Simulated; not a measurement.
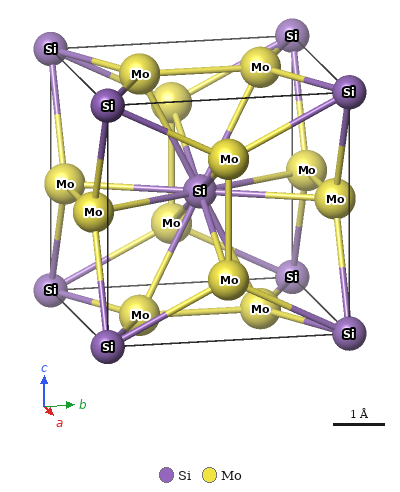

The input geometry (ball-and-stick view of the cell of the calculation, seen slightly off an axis). An atom can appear more than once, as a periodic image. Near neighbours in the periodic cell (some may lie outside the picture): Si has 12 Mo at 2.73 Å; Mo has 2 Mo at 2.44 Å and 4 Si at 2.73 Å.

Single-point calculation of Mo$_{3}$Si

System: Mo$_{3}$Si (Pm-3n, 8 atoms in the cell).
Method: DFT PBE, scalar-relativistic, plane waves, PAW, no spin polarisation.

The structure derives from a Materials Project entry.

The program's output
```
Engine: dft, aarch64-unknown-linux-gnu
Pseudopotentials: kind: paw
Pseudopotential: Si, paw, valence charge 4, recommended cutoff 420 eV (normal), Si.paw
Pseudopotential: Mo, paw, valence charge 14, recommended cutoff 420 eV (normal), Mo.paw
Functional definition: PBE
  parameter kappa = 0.804
  parameter beta = 0.06672455060314922
  exchange = pbe_x(kappa = kappa, mu = beta*pi^2/3)
  correlation = pbe_c(beta = beta)
Crystal: 8 atoms, lattice volume = 116.908 Å³
Basis set: ecut = 420 eV, 2301 PW (Γ), exchange–correlation on 72×72×72 points (8 copies of the dense FFT grid, shifted against one another)
Bands: 56, of which v1, the nominal top of the filled ones, is band 46 counted from 1 (45 counted from 0)
Symmetry: 48 space group operations
Space group: Pm-3n (ITA 223), of the structure as read, at distance tolerance 4.9e-5 Å
k-points: 10 of 64
Non-local potential: Si, projectors of the file, l = 0: 2, l = 1: 2, l = 2: 2
Non-local potential: Mo, projectors of the file, l = 0: 3, l = 1: 2, l = 2: 2, l = 3: 1
PAW form: soft (Blöchl's): semilocal exchange-correlation on the pseudo side does not see the compensation charge
PAW one-centre angular grid: Si, 110 points (default); XC on 64 Gauss nodes
PAW one-centre angular grid: Mo, 590 points (default); XC on 64 Gauss nodes
Initial density: superposition of atomic densities (neutral atoms: chi_scale 0, normalization atom), corrected by the library's trained network
Initial wavefunctions: pseudopotential atomic-orbital guess
Functional: x = pbe(κ = 0.804, μ = 0.2195149727645171), c = pbe(β = 0.06672455060314922)
SCF iter   1: F=—  HF=-31010.185506 eV  |F-HF|=—  |Δ(HF+E_count)|=         —  Δρ=7.04e-3  dr2=3.84e-2  ethr=1.77e-3  ⟨swp⟩=5.3  Hψ=1921  notcnv=0
preconditioner: auto → Resta (q_TF=auto, 2.621 Å⁻¹)  ε∞=19.7  [insulator: Δε(μ)=0.149 eV  Ē_g=5.274 eV  σ=0.100 eV  W_gap=0.71  n_scr=32 (ndim 8)  ℏωp=22.8 eV  f_vac=0.000  D(μ)=4.55/eV (n_scr^D=32)  ε∞_Penn≈19.7]
SCF iter   2: F=—  HF=-31010.177238 eV  |F-HF|=—  |Δ(HF+E_count)|=   8.27e-3  Δρ=3.58e-3  dr2=1.04e-2  ethr=4.18e-5  ⟨swp⟩=1.7  Hψ=677  notcnv=0
SCF iter   3: F=—  HF=-31010.174646 eV  |F-HF|=—  |Δ(HF+E_count)|=   2.59e-3  Δρ=4.76e-4  dr2=1.07e-4  ethr=1.13e-5  ⟨swp⟩=2.9  Hψ=948  notcnv=0
automatic band count: iteration 3 solves 55 bands in place of 56: the levels show a gap, and the empty bands left out lie too high to hold charge; the band table lists the bands solved (type scf.n_extra_bands for more)
SCF iter   4: F=—  HF=-31010.174646 eV  |F-HF|=—  |Δ(HF+E_count)|=   8.29e-8  Δρ=8.54e-5  dr2=7.25e-6  ethr=1.16e-7  ⟨swp⟩=5.5  Hψ=1412  notcnv=0  defer=10
automatic band count: iteration 4 solves 56 bands in place of 55: the levels no longer show a gap clear of their residuals, so the SCF keeps every band
SCF iter   5: F=—  HF=-31010.174639 eV  |F-HF|=—  |Δ(HF+E_count)|=   6.84e-6  Δρ=1.25e-5  dr2=1.01e-7  ethr=7.88e-9  ⟨swp⟩=2.3  Hψ=924  notcnv=0  defer=9
SCF iter   6: F=-31010.174639 eV  HF=-31010.174639 eV  |F-HF|=5.89e-10  |Δ(HF+E_count)|=   6.12e-9  Δρ=2.80e-6  dr2=5.05e-9  ethr=1.09e-10  ⟨swp⟩=9.8  Hψ=2275  notcnv=0
SCF 1 converged in 6 iterations: F = -31010.174639 eV  dr2 = 5.05e-9
  greatest PAW one-centre occupation: 0.998 electrons in one spin orbital (limit 2), on the Mo atom at site 7 (counted from 0), in its partial waves of l = 0
```

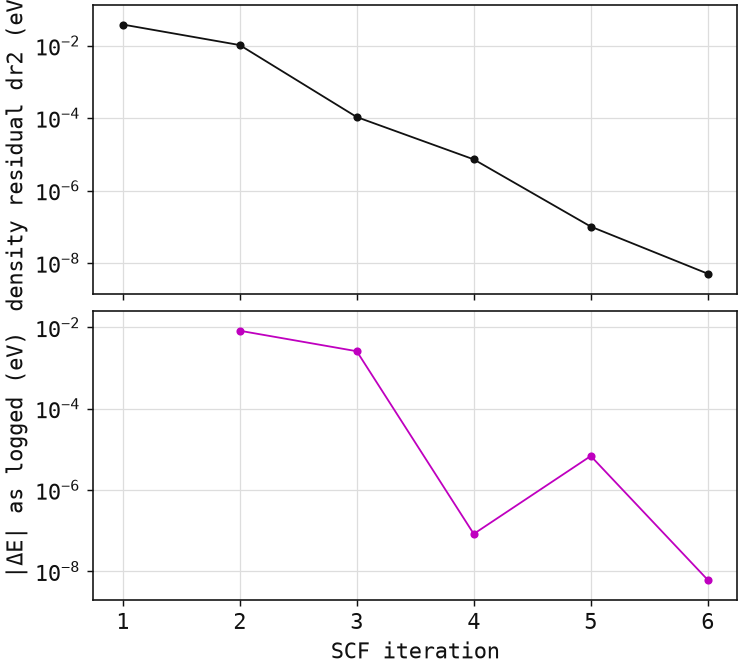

Convergence of the self-consistent field: density residual dr2 and size of the energy change against the SCF iteration. The residual falls at every step.

```
SCF converged after 6 iterations
Free energy (F): -31010.174639 eV
Harris-Foulkes:  -31010.174639 eV  (|F-HF|=5.89e-10)
Internal energy: -31010.145309 eV  (E = F + TS)
E sigma→0 (E₀):  -31010.159974 eV
Entropy (-TS):   -0.029331 eV (-3.666 meV/atom)
Fermi energy:    19.681612 eV
--- Per-component energies (eV) ---
  E_band       = -344.552650
  E_kinetic    = 2746.203900
  E_local      = -5518.516472  (includes V_loc(G=0)·N_el)
  E_nonlocal   = 908.247032
  E_hartree    = 1933.989917
  E_xc         = -1218.402204
  E_vxc        = -1477.352268  (∫ρ·V_xc dr)
  E_paw        = -20235.004034  (= ΣΔE_a)
  E_vpaw       = -871.115177  (= ΣTr[D̂ρ^β])
  E_aug_tail   = 0.000336  (compensation charges beyond the density's cutoff)
  E_ewald      = -9626.663784
  E_smearing   = -0.029331  (= −TS)
  E_closure    = -0.000000  (closes the sum)
  Σ components = -31010.174639   (vs F -31010.174639, Δ=0.00e0)
--- Forces (eV/Å), atoms counted from 1 ---
  atom   1  Si    -0.00000000    -0.00000000     0.00000000
  atom   2  Si    -0.00000000     0.00000000     0.00000000
  atom   3  Mo    -0.00000000     0.00000000    -0.00000000
  atom   4  Mo    -0.00000000     0.00000000     0.00000000
  atom   5  Mo    -0.00000000    -0.00000000    -0.00000000
  atom   6  Mo     0.00000000    -0.00000000     0.00000000
  atom   7  Mo     0.00000000    -0.00000000     0.00000000
  atom   8  Mo    -0.00000000     0.00000000     0.00000000
  max |Σ_I F_I| component: 2.49e-17 eV/Å
--- Stress (GPa, compression-positive) ---
        3.514525      -0.000000       0.000000
        0.000000       3.514525      -0.000000
        0.000000       0.000000       3.514525
  P = ⅓ Tr σ = 3.5145 GPa (35.145 kbar)
--- Band table (eV; the first three rows and the last of 10) ---
  k-point 0: bands = ["-41.5437", "-41.4285", "-41.4285", "-41.0999", "-41.0999", "-41.0999", "-16.7422", "-16.7422", "-16.5388", "-15.7964", "-15.7964", "-15.7964", "-15.3012", "-15.3012", "-15.3012", "-15.2723", "-15.2723", "-15.2723", "-15.1455", "-15.1455", "-15.1455", "-14.3495", "-14.3495", "-14.3495", "9.2058", "10.8134", "14.3782", "14.3782", "14.3782", "14.8154", "14.8154", "14.8154", "15.1224", "15.1224", "15.5859", "16.7274", "16.7274", "16.7274", "16.7379", "17.5537", "17.5537", "17.5537", "18.1664", "18.1664", "20.9724", "20.9724", "20.9724", "21.7911", "22.0757", "22.0757", "22.3780", "22.3780", "22.3780", "22.4556", "22.4556", "22.4556"]
  k-point 1: bands = ["-41.5186", "-41.4414", "-41.3903", "-41.1537", "-41.0999", "-41.0999", "-16.7307", "-16.6650", "-16.3349", "-15.7880", "-15.7880", "-15.7093", "-15.3669", "-15.3669", "-15.3436", "-15.2786", "-15.1936", "-15.1936", "-15.1685", "-15.1674", "-15.1674", "-14.7212", "-14.3503", "-14.3503", "9.5892", "10.6892", "14.0110", "14.5612", "14.5612", "14.6728", "15.0198", "15.0198", "15.2065", "15.7652", "16.0592", "16.2494", "16.4826", "16.4826", "16.9066", "17.5083", "17.7698", "17.7698", "18.2885", "18.4100", "20.0116", "20.6832", "20.6832", "21.4707", "21.6296", "21.7823", "21.8577", "21.8577", "22.2650", "22.2867", "22.2867", "22.7223"]
  k-point 2: bands = ["-41.4750", "-41.4750", "-41.2786", "-41.2786", "-41.0998", "-41.0998", "-16.6971", "-16.6971", "-15.7808", "-15.7808", "-15.5763", "-15.5763", "-15.5102", "-15.5102", "-15.3865", "-15.3865", "-15.2238", "-15.2238", "-15.2063", "-15.2063", "-15.1428", "-15.1428", "-14.3511", "-14.3511", "10.3234", "10.3234", "13.7308", "13.7308", "14.8264", "14.8264", "15.0806", "15.0806", "15.8572", "15.8572", "16.9613", "16.9613", "17.1074", "17.1074", "17.1255", "17.1255", "17.2702", "17.2702", "18.0278", "18.0278", "19.9870", "19.9870", "20.6581", "20.6581", "21.2296", "21.2296", "21.3241", "21.3241", "21.9769", "21.9769", "22.4735", "22.4735"]
  k-point 9: bands = ["-41.2868", "-41.2868", "-41.2868", "-41.2868", "-41.2868", "-41.2868", "-15.7029", "-15.7029", "-15.6574", "-15.6574", "-15.6574", "-15.6574", "-15.6574", "-15.6574", "-15.2934", "-15.2934", "-15.2934", "-15.2934", "-15.2934", "-15.2934", "-15.2251", "-15.2251", "-15.2251", "-15.2251", "11.1285", "11.1285", "14.9451", "14.9451", "14.9451", "14.9451", "14.9451", "14.9451", "16.5922", "16.5922", "16.5922", "16.5922", "16.5922", "16.5922", "17.9928", "17.9928", "17.9928", "17.9928", "18.5450", "18.5450", "18.5450", "18.5450", "18.5450", "18.5450", "20.9938", "20.9938", "20.9938", "20.9938", "20.9938", "20.9938", "21.9661", "21.9661"]
```

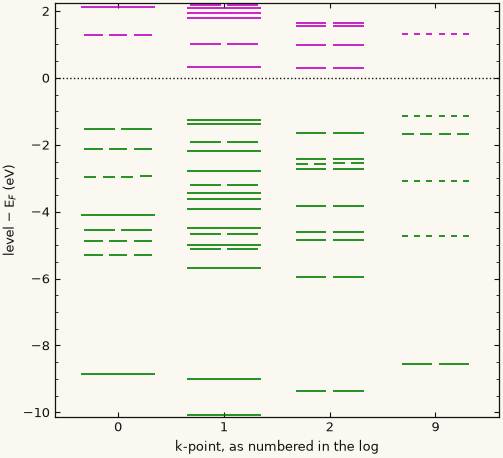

Kohn–Sham levels near the Fermi level (dotted) at the few k-points that the log prints; levels within 0.02 eV of each other stand side by side. The system is metallic on the full mesh.

This output came from the following input.

The input
```yaml
crystal:
  lattice:
    - [4.88969519, 0.0, 0.0]
    - [0.0, 4.88969519, 0.0]
    - [0.0, 0.0, 4.88969519]
  atoms:
    - { symbol: Si, position: [0.5, 0.5, 0.5] }
    - { symbol: Si, position: [0.0, 0.0, 0.0] }
    - { symbol: Mo, position: [0.0, 0.5, 0.25] }
    - { symbol: Mo, position: [0.0, 0.5, 0.75] }
    - { symbol: Mo, position: [0.5, 0.75, 0.0] }
    - { symbol: Mo, position: [0.5, 0.25, 0.0] }
    - { symbol: Mo, position: [0.75, 0.0, 0.5] }
    - { symbol: Mo, position: [0.25, 0.0, 0.5] }
basis:
  ecutwfc: 420
kpoints:
  mp_grid: { grid: [4, 4, 4] }
hamiltonian:
  xc: pbe
scf:
  occupations: { method: gaussian, width: 0.1 }
output:
  forces: true
  stress: true
  eigenvalues: true
```

Launch command:
```bash
dft run input.yaml --threads 2 --pin off --max-ram 5120MiB --backend cpu --events-out ev --progress --plain --runs-dir out
```

Results in brief

- outcome: converged
- space group (tolerance 0.01 Å): Pm-3n (223)
- electrons treated: 92
- free energy: −31010.1746 eV
- Fermi energy: 19.682 eV
- gap on the k-point mesh: none (metallic)
- pressure: 3.51 GPa
- largest force (length of the vector): under 0.001 eV/Å
- hardware: 2 threads of Arm Neoverse V2, 24 GiB of memory available, shared host
- wall time: 2.1 s (CPU time 4.1 s)
- peak memory: 0.4 GiB
